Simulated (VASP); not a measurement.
# Bi2Pd (Froodite): electronic free energy of the static lattice less the lowest against volume, fitted and tested on a withheld row

System: Bi2Pd (Froodite), 4 Bi and 2 Pd in the cell, space group C2/m. From the study “Bi2Pd (Froodite) with PBEsol: from relaxation to properties”.

Method: PBEsol; plane waves and PAW (Bi_d, Pd) (VASP 6.6.1). Settings shared by all rows: PAW datasets (Bi_d, Pd), PAW release PBE 64, 7×5×7 k-mesh, ENCUT 400 eV, ISMEAR 1, SIGMA 0.2 eV. Spin-orbit coupling is left out, and with elements this heavy it would split and shift bands near the Fermi level. The k-sampling is coarse for a metal, so the Fermi level, pressures and the shape of the cell carry errors. Modes at Γ alone can't show that the crystal is stable at other wave vectors. No search among competing phases was made, and a listed structure need not be the one stable at ambient conditions. All values are for a static lattice at zero temperature.

Each row is one run; the cell is scaled evenly and the fractional positions agree within 0.0002.

The table, with one value held back:

```
volume (Å³/atom)  electronic free energy of the static lattice less the lowest (meV/atom)
          23.292                                                                    30.57
          23.788                                                                    13.48
          24.283                                                                     3.56
          24.779                                                                     0.00
          25.275                                                                     2.09
           25.77                                                                        ?
          26.266                                                                    20.75
```

What electronic free energy of the static lattice less the lowest should the row at volume = 25.77 Å³/atom hold? Fit a suitable law to the other rows.

**Law.** Energy against volume follows the Birch–Murnaghan form, which is a polynomial in the Eulerian strain: third order, a cubic in t = (V/24.779)^(−2/3) − 1. In symbols, E = c0 + c1 t + c2 t² + c3 t³, with electronic free energy of the static lattice less the lowest in meV/atom.

**Fit.** Least squares on 6 rows gives c0 = -0.0011268, c1 = 46.9473, c2 = 15804.8 and c3 = 7426.34.

```
volume (Å³/atom)          t  computed     fit  computed − fit
          23.292   0.042121     30.57  30.571          -0.001
          23.788   0.027584     13.48  13.475           0.005
          24.283   0.013571      3.56   3.565          -0.005
          24.779          0      0.00  -0.001           0.001
          25.275  -0.013126      2.09   2.089           0.001
          26.266  -0.038107     20.75  20.750           0.000
```

The slope vanishes at t = -0.001487, so the minimum lies at V = 24.779 × (1 + t)^(−3/2) = 24.83 Å³/atom. There B = V d²E/dV² = (4/9)(1 + t)² (d²E/dt²) / V = 90.2 GPa.

Shape and fractional positions are held, so this modulus can lie above that of a cell free to relax.

**Prediction.** At volume = 25.77 Å³/atom, t = -0.025804, so the law predicts 9.184 meV/atom. The computed value is 9.19 meV/atom, within one unit of its last digit of the prediction. The row lies between fitted rows, so this is an interpolation. The miss is of the size of the rounding of the printed values.

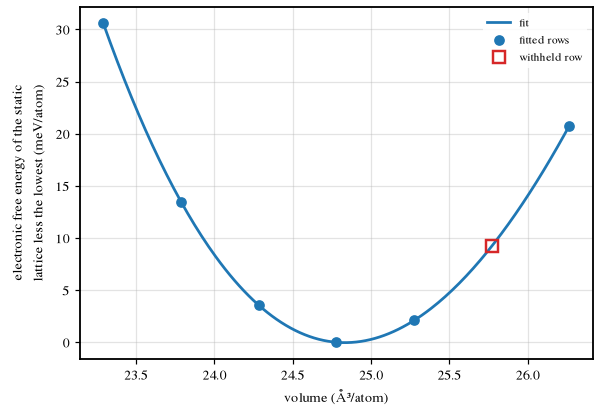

The rows, the fitted law and the withheld row.

Wall times in the study that this comes from, which may hold more runs than are used here (VASP, SCF, PBEsol, Bi2Pd, 6 atoms, k-mesh 7×5×7, cutoff 400 eV): 7 runs, 36 to 40 s each, on 4 MPI ranks of Intel Xeon 6975P-C (Granite Rapids), shared host.

[Lines on the potential files, build, host, timing and source positions are cut from VASP's logs without a mark.]

[Logs are printed without paths, hosts, clocks, repeated set-up lines and the standing remarks that a program may print on its own settings, such as how far it seeks lower states.]

[Hosts, paths, dates, database ids (printed as entryN), source tags and the programs' standing remarks are cut or masked in the printed files.]

[A measured line is paired with the nearest computed mode of its activity, which favours agreement.]

[In band tables of VASP the shares of atoms and orbitals are scaled to a sum of 1 inside the atoms' spheres.]
